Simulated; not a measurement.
## Magnetic state of EuCuSeO from several starts

A self-consistent run ends on one state, which hangs on the start. Several orders of EuCuSeO are therefore started and their energies compared.

Method: LDA with U = 4.8 eV on Cu d and U = 4.8 eV on Eu f; plane-wave spin-polarised DFT, collinear, default PAW files, self-consistent single point.

### Step 1. The starting structure

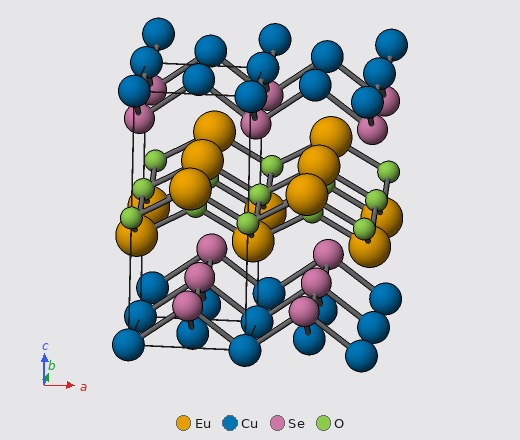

The starting structure, seen slightly off an axis (europium orange, copper blue, selenium pink, oxygen green). 2×2×1 cells are drawn. Some periodic images of atoms are drawn too.

### Step 2. Run 1 (ferro ++++)

The density is converged from the given moments; the state reached depends on that start.

All moments start parallel, the simplest order.

Contents of input.yaml:

```yaml
crystal:
  lattice:
    - [4.022163, 0.0, 0.0]
    - [0.0, 4.022163, 0.0]
    - [0.0, 0.0, 8.99274]
  atoms:
    - { symbol: Eu, position: [0.5, 0.0, 0.624988], spin: 7.0 }
    - { symbol: Eu, position: [0.0, 0.5, 0.375012], spin: 7.0 }
    - { symbol: Cu, position: [0.0, 0.0, 0.0], spin: 1.0 }
    - { symbol: Cu, position: [0.5, 0.5, 0.0], spin: 1.0 }
    - { symbol: Se, position: [0.5, 0.0, 0.164019] }
    - { symbol: Se, position: [0.0, 0.5, 0.835981] }
    - { symbol: O, position: [0.0, 0.0, 0.5] }
    - { symbol: O, position: [0.5, 0.5, 0.5] }
magnetization:
  spin_polarized: true
kpoints:
  mp_grid: { grid: [8, 8, 4] }
hamiltonian:
  xc: lda
  hubbard:
    sites:
      - { species: Cu, l: d, u_eff: 4.8 }
      - { species: Eu, l: f, u_eff: 4.8 }
scf:
  occupations: { method: fermi_dirac, width: 0.02 }
checkpoint:
  write: ground.run
  compress: false
  write_wavefunctions: false
  write_every: 100000
```

Run with:

```bash
$ dft run input.yaml --threads 4 --pin off --max-ram 8192MiB --backend cpu --events-out ev --progress --plain --runs-dir out
```

Numbers of over 12 decimals in the logs are rounded to 6 here.

Log:

```text
Eu: projections on atomic orbitals take those of the free atom [Kr 4d10] 4f7 5s2 5p6 5d0 6s2, of charge +0.00 (hamiltonian.pseudopotentials.projection_atoms); the dataset's partial waves leave at most 1.0e-3 of an orbital's norm unspanned inside its sphere
Cu: projections on atomic orbitals take those of the free atom [Ne] 3s2 3p6 3d10 4s1, of charge +0.00 (hamiltonian.pseudopotentials.projection_atoms); the dataset's partial waves leave at most 2.0e-6 of an orbital's norm unspanned inside its sphere
Se: projections on atomic orbitals take those of the free atom [Ar] 3d10 4s2 4p4, of charge +0.00 (hamiltonian.pseudopotentials.projection_atoms); the dataset's partial waves leave at most 2.3e-6 of an orbital's norm unspanned inside its sphere
O: projections on atomic orbitals take those of the free atom [He] 2s2 2p4, of charge +0.00 (hamiltonian.pseudopotentials.projection_atoms); the dataset's partial waves leave at most 1.9e-8 of an orbital's norm unspanned inside its sphere
Engine: dft, aarch64-unknown-linux-gnu
Pseudopotentials: kind: paw
Pseudopotential: Eu, paw, valence charge 17, recommended cutoff 420 eV (normal), Eu.paw
Pseudopotential: Cu, paw, valence charge 19, recommended cutoff 420 eV (normal), Cu.paw
Pseudopotential: Se, paw, valence charge 16, recommended cutoff 420 eV (normal), Se.paw
Pseudopotential: O, paw, valence charge 6, recommended cutoff 420 eV (normal), O.paw
Functional definition: SPW92
  exchange = slater_x
  correlation = pw_c
Crystal: 8 atoms, lattice volume = 145.483 Å³
Basis set: ecut = 420 eV, 2855 PW (Γ)
Bands: 80, of which v1, the nominal top of the filled ones, is band 58 counted from 1 (57 counted from 0)
Symmetry: 16 space group operations
Space group: P4/nmm (ITA 129), of the structure as read, at distance tolerance 5.3e-5 Å
Magnetic group: BNS 129.411 (UNI 1071), of the structure as read, at distance tolerance 5.3e-5 Å
k-points: 45 of 256
Non-local potential: Eu, projectors of the file, l = 0: 3, l = 1: 2, l = 2: 2, l = 3: 3
Non-local potential: Cu, projectors of the file, l = 0: 3, l = 1: 2, l = 2: 3, l = 3: 1
Non-local potential: Se, projectors of the file, l = 0: 2, l = 1: 2, l = 2: 3, l = 3: 1
Non-local potential: O, projectors of the file, l = 0: 2, l = 1: 2, l = 2: 1
PAW form: soft (Blöchl's): semilocal exchange-correlation on the pseudo side does not see the compensation charge
PAW frozen core: Eu, regenerated for the run's functional, and the local potential with it (the file was generated under x = pbe(κ = 0.804, μ = 0.219515), c = pbe(β = 0.066725))
PAW frozen core: Cu, regenerated for the run's functional, and the local potential with it (the file was generated under x = pbe(κ = 0.804, μ = 0.219515), c = pbe(β = 0.066725))
PAW frozen core: Se, regenerated for the run's functional, and the local potential with it (the file was generated under x = pbe(κ = 0.804, μ = 0.219515), c = pbe(β = 0.066725))
PAW frozen core: O, regenerated for the run's functional, and the local potential with it (the file was generated under x = pbe(κ = 0.804, μ = 0.219515), c = pbe(β = 0.066725))
PAW one-centre angular grid: Eu, 590 points (default); XC on 64 Gauss nodes
PAW one-centre angular grid: Cu, 590 points (default); XC on 64 Gauss nodes
PAW one-centre angular grid: Se, 590 points (default); XC on 64 Gauss nodes
PAW one-centre angular grid: O, 110 points (default); XC on 64 Gauss nodes
Initial density: superposition of atomic densities (chi_scale 0.1, normalization cell, long waves kept whole (reshape's long-wave potential 4.06 eV rms))
Starting moments: Σ|m| = 16 μB on 4 of 8 sites
Initial wavefunctions: pseudopotential atomic-orbital guess
Functional: x = slater, c = lda
SCF iter   1: F=—  HF=-42146.819430 eV  |F-HF|=—  |Δ(HF+E_count)|=         —  Δρ=2.28e-1 (↑1.13e-1 ↓2.28e-1)  dr2=4.43e2  dr2_m=2.42e1  M=11.824 μB ∫|m|=11.831 μB  β_m=0.30  ethr=3.10e-3  ⟨swp⟩=7.9  Hψ=30269  notcnv=0  defer=21
preconditioner: auto → Kerker (q_TF=auto, 2.627 Å⁻¹)  [metal: Δε(μ)=0.006 eV  Ē_g=13.862 eV  σ=0.020 eV  W_gap=0.08  n_scr=54 (ndim 8)  ℏωp=26.8 eV  f_vac=0.000  D(μ)=14.84/eV (n_scr^D=192)]
spin=Collinear: Kerker preconditioning applied to the charge; magnetization (m = ρ↑ − ρ↓) channel mixes plain (no charge-response kernel on spin).
SCF iter   2: F=—  HF=-42136.371199 eV  |F-HF|=—  |Δ(HF+E_count)|=    1.04e1  Δρ=2.35e-1 (↑2.35e-1 ↓1.41e-1)  dr2=5.91e1  dr2_m=4.54e1  M=13.922 μB ∫|m|=14.272 μB  β_m=0.30  ethr=3.10e-3  ⟨swp⟩=4.4  Hψ=17511  notcnv=0  defer=821
SCF iter   3: F=—  HF=-42133.811886 eV  |F-HF|=—  |Δ(HF+E_count)|=    2.56e0  Δρ=1.10e-1 (↑5.64e-2 ↓1.10e-1)  dr2=7.14e1  dr2_m=5.65e0  M=11.414 μB ∫|m|=12.171 μB  β_m=0.30  ethr=3.10e-3  ⟨swp⟩=4.4  Hψ=14849  notcnv=0  defer=994
SCF iter   4: F=—  HF=-42130.527152 eV  |F-HF|=—  |Δ(HF+E_count)|=    3.28e0  Δρ=9.62e-2 (↑9.62e-2 ↓7.99e-2)  dr2=2.86e1  dr2_m=9.82e0  M=12.022 μB ∫|m|=13.936 μB  β_m=0.30  ethr=3.10e-3  ⟨swp⟩=4.2  Hψ=13344  notcnv=0  defer=879
SCF iter   5: F=—  HF=-42127.105763 eV  |F-HF|=—  |Δ(HF+E_count)|=    3.42e0  Δρ=6.32e-2 (↑6.32e-2 ↓5.75e-2)  dr2=1.30e1  dr2_m=4.08e0  M=12.000 μB ∫|m|=13.879 μB  β_m=0.30  ethr=3.10e-3  ⟨swp⟩=5.3  Hψ=15796  notcnv=0  defer=894
SCF iter   6: F=—  HF=-42125.666046 eV  |F-HF|=—  |Δ(HF+E_count)|=    1.44e0  Δρ=6.35e-2 (↑6.35e-2 ↓4.18e-2)  dr2=2.04e0  dr2_m=3.34e0  M=12.689 μB ∫|m|=14.036 μB  β_m=0.30  ethr=3.10e-3  ⟨swp⟩=4.6  Hψ=12582  notcnv=0  defer=910
SCF iter   7: F=—  HF=-42125.711824 eV  |F-HF|=—  |Δ(HF+E_count)|=   4.58e-2  Δρ=7.43e-2 (↑7.43e-2 ↓3.57e-2)  dr2=1.02e1  dr2_m=3.59e0  M=13.828 μB ∫|m|=14.365 μB  β_m=0.30  ethr=1.76e-3  ⟨swp⟩=6.7  Hψ=16779  notcnv=0  defer=900
SCF iter   8: F=—  HF=-42125.706060 eV  |F-HF|=—  |Δ(HF+E_count)|=   5.76e-3  Δρ=2.56e-2 (↑1.87e-2 ↓2.56e-2)  dr2=5.63e0  dr2_m=2.31e-1  M=12.003 μB ∫|m|=13.565 μB  β_m=0.30  ethr=1.76e-3  ⟨swp⟩=5.7  Hψ=14718  notcnv=0  defer=914
SCF iter   9: F=—  HF=-42125.471814 eV  |F-HF|=—  |Δ(HF+E_count)|=   2.34e-1  Δρ=1.96e-2 (↑1.01e-2 ↓1.96e-2)  dr2=1.99e0  dr2_m=1.59e-1  M=12.248 μB ∫|m|=13.523 μB  β_m=0.30  ethr=1.76e-3  ⟨swp⟩=3.7  Hψ=10178  notcnv=0  defer=874
Mixer restart at iter 9: flushing history
spin-set hold released at iteration 9 (site moments contracting): the magnetisation degrees of freedom join the quasi-Newton model from the next iteration; the mixer history was flushed
[...]
SCF 1 converged in 27 iterations: F = -42125.843754 eV  dr2 = 1.55e-8
  greatest PAW one-centre occupation: 1.000 electrons in one spin orbital (limit 2), on the Eu atom at site 1 (counted from 0), in its partial waves of l = 0
Symmetry: 8 space group operations
k-points: 45 of 256 (time reversal used)
Initial density: read from a saved state, or passed on in memory by an earlier SCF of this step, an earlier step, the calling program or the single point that the run made first
Starting moments: Σ|m| = 16 μB on 4 of 8 sites; this step starts from the density that it was given
Initial wavefunctions: those read from a saved state, or passed on in memory by an earlier step or the calling program
[...]
preconditioner: auto → Kerker (q_TF=auto, 2.627 Å⁻¹)  [metal: Δε(μ)=0.009 eV  Ē_g=12.196 eV  σ=0.020 eV  W_gap=0.11  n_scr=54 (ndim 8)  ℏωp=26.8 eV  f_vac=0.018  D(μ)=7.95/eV (n_scr^D=68)]
spin=Collinear: Kerker preconditioning applied to the charge; magnetization (m = ρ↑ − ρ↓) channel mixes plain (no charge-response kernel on spin).
[...]
SCF iter   4: F=—  HF=-42125.843754 eV  |F-HF|=—  |Δ(HF+E_count)|=   4.83e-6  Δρ=8.07e-5 (↑8.07e-5 ↓2.82e-6)  dr2=1.33e-5  dr2_m=2.14e-6  M=12.362 μB ∫|m|=13.144 μB  ethr=5.39e-7  ⟨swp⟩=1.0  Hψ=14760  notcnv=0
SCF iter   5: F=—  HF=-42125.843754 eV  |F-HF|=—  |Δ(HF+E_count)|=   2.33e-7  Δρ=4.94e-6 (↑4.94e-6 ↓3.93e-7)  dr2=4.61e-8  dr2_m=8.19e-9  M=12.363 μB ∫|m|=13.144 μB  ethr=8.62e-11  ⟨swp⟩=1.0  Hψ=14760  notcnv=0
SCF iter   6: F=-42125.843754 eV  HF=-42125.843754 eV  |F-HF|=7.64e-10  |Δ(HF+E_count)|=  9.17e-10  Δρ=6.57e-7 (↑6.57e-7 ↓7.32e-8)  dr2=9.63e-10  dr2_m=1.50e-10  M=12.363 μB ∫|m|=13.144 μB  ethr=7.64e-11  ⟨swp⟩=1.0  Hψ=14760  notcnv=0
an SCF along what the orbitals of the run's state read of its open shells (or to have them read: on a GPU, or by another smearing), with 8 of the crystal's symmetry operations given up, reached no lower state that the run goes on to. This is no proof of a minimum
iter 1 solved again at ethr=1.33e-11 eV; its pass at ethr=8.62e-7 eV (dr2=1.54e-8 eV) is discarded
SCF iter   1: F=—  HF=-42125.843754 eV  |F-HF|=—  |Δ(HF+E_count)|=         —  Δρ=1.48e-6 (↑1.48e-6 ↓7.89e-7)  dr2=1.54e-8  dr2_m=5.63e-10  M=12.363 μB ∫|m|=13.144 μB  ethr=1.33e-11  ⟨swp⟩=1.0  Hψ=29555  notcnv=0
spin=Collinear: Kerker preconditioning applied to the charge; magnetization (m = ρ↑ − ρ↓) channel mixes plain (no charge-response kernel on spin).
SCF iter   2: F=—  HF=-42125.843636 eV  |F-HF|=—  |Δ(HF+E_count)|=   1.18e-4  Δρ=7.52e-5 (↑7.52e-5 ↓5.14e-5)  dr2=4.66e-5  dr2_m=6.39e-7  M=12.362 μB ∫|m|=13.143 μB  ethr=8.62e-7  ⟨swp⟩=1.6  Hψ=19984  notcnv=0
SCF iter   3: F=—  HF=-42125.843755 eV  |F-HF|=—  |Δ(HF+E_count)|=   1.19e-4  Δρ=6.31e-5 (↑6.31e-5 ↓1.37e-5)  dr2=1.22e-5  dr2_m=1.24e-6  M=12.364 μB ∫|m|=13.145 μB  ethr=5.07e-8  ⟨swp⟩=1.0  Hψ=14791  notcnv=0
SCF iter   4: F=—  HF=-42125.843754 eV  |F-HF|=—  |Δ(HF+E_count)|=   4.42e-7  Δρ=1.25e-5 (↑1.25e-5 ↓2.31e-6)  dr2=3.71e-7  dr2_m=5.05e-8  M=12.363 μB ∫|m|=13.144 μB  ethr=1.63e-8  ⟨swp⟩=1.0  Hψ=14760  notcnv=0
SCF iter   5: F=—  HF=-42125.843754 eV  |F-HF|=—  |Δ(HF+E_count)|=   1.22e-8  Δρ=3.49e-6 (↑3.49e-6 ↓6.60e-7)  dr2=3.39e-8  dr2_m=3.90e-9  M=12.363 μB ∫|m|=13.144 μB  ethr=8.62e-11  ⟨swp⟩=1.1  Hψ=14774  notcnv=0
SCF iter   6: F=-42125.843754 eV  HF=-42125.843754 eV  |F-HF|=9.29e-9  |Δ(HF+E_count)|=  7.93e-10  Δρ=1.95e-6 (↑1.95e-6 ↓3.40e-7)  dr2=1.05e-8  dr2_m=1.22e-9  M=12.363 μB ∫|m|=13.144 μB  ethr=4.70e-11  ⟨swp⟩=1.0  Hψ=14760  notcnv=0
an SCF along what the orbitals of the run's state read of its open shells (or to have them read: on a GPU, or by another smearing), with 8 of the crystal's symmetry operations given up, reached no lower state that the run goes on to. This is no proof of a minimum
SCF converged after 27 iterations
Magnetization: 12.3627 μB (64.1813 up, 51.8187 down)
Absolute magnetization: 13.1384 μB (∫|ρ↑−ρ↓|, with the PAW one-centre terms)
Spin contamination: 0.2586 ħ² per cell (⟨S²⟩ above its minimum at these occupations)
Per-site moments (μB) at R_I (Å): [(6.113327, 0.950344), (6.113327, 0.950344), (-0.026787, 1.028773), (-0.026787, 1.028773), (-0.048172, 1.028773), (-0.048172, 1.028773), (-0.094212, 0.950344), (-0.094212, 0.950344)]
Free energy (F): -42125.843754 eV
Harris-Foulkes:  -42125.843754 eV  (|F-HF|=1.63e-8)
Internal energy: -42125.833312 eV  (E = F + TS)
E sigma→0 (E₀):  -42125.838533 eV
Entropy (-TS):   -0.010443 eV (-1.305 meV/atom)
Fermi energy:    10.567860 eV
--- Per-component energies (eV) ---
  E_band       = -1637.156718
  E_kinetic    = 1916.486981
  E_local      = -20585.273712  (includes V_loc(G=0)·N_el)
  E_nonlocal   = 637.627916
  E_hartree    = 9252.570551
  E_xc         = -893.072627
  E_vxc        = -1033.883173  (∫ρ·V_xc dr)
  E_hubbard    = 2.106516  (on-site DFT+U / exact-exchange correction)
  E_vhub       = -73.735156  (the Hubbard potential's part of the band-sum identity)
  E_paw        = -19503.839614  (= ΣΔE_a)
  E_vpaw       = -1003.518909  (= ΣTr[D̂ρ^β])
  E_aug_tail   = 0.004026  (compensation charges beyond the density's cutoff)
  E_ewald      = -12960.241013
  E_core_change = 7.797665  (= ΣΔE_core)
  E_smearing   = -0.010443  (= −TS)
  E_closure    = -0.000000  (closes the sum)
  Σ components = -42125.843754   (vs F -42125.843754, Δ=0.00e0)
Occupation matrices written to <dir>
```

Wall time 5.1 min (4 threads of Arm Neoverse V2, shared host); peak memory 3.6 GiB; 20 min of CPU time.

Site moment by atom:

```csv
atom,site moment (μB)
Eu1,6.11
Eu2,6.11
Cu3,-0.03
Cu4,-0.03
Se5,-0.05
Se6,-0.05
O7,-0.09
O8,-0.09
```

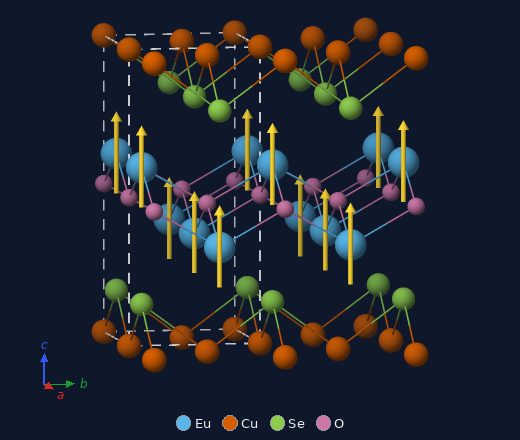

Site moment as arrows, the longest 6.11 μB. Up and down stand for the sign. Arrows give size and sign along the axis of quantisation, drawn up and down the page. 2×2×1 cells are drawn. Some periodic images of atoms are drawn too.

The run ends ferromagnetic, with moments up to 6.11 μB; some typed moments fell under 0.15 μB.

(Part 1 of 2 ends here.)

[Logs and program files are shortened in this print: banners, set-up blocks, solver, clock and traceback lines can be left out without a mark of their own.]

[Logs are printed without paths, hosts, clocks, repeated set-up lines and the standing remarks that a program may print on its own settings, such as how far it seeks lower states.]

[Hosts, paths, dates, database ids (printed as entryN), source tags and the programs' standing remarks are cut or masked in the printed files.]

[Where a cell is said to come from a database of computed structures, the database is the Materials Project.]
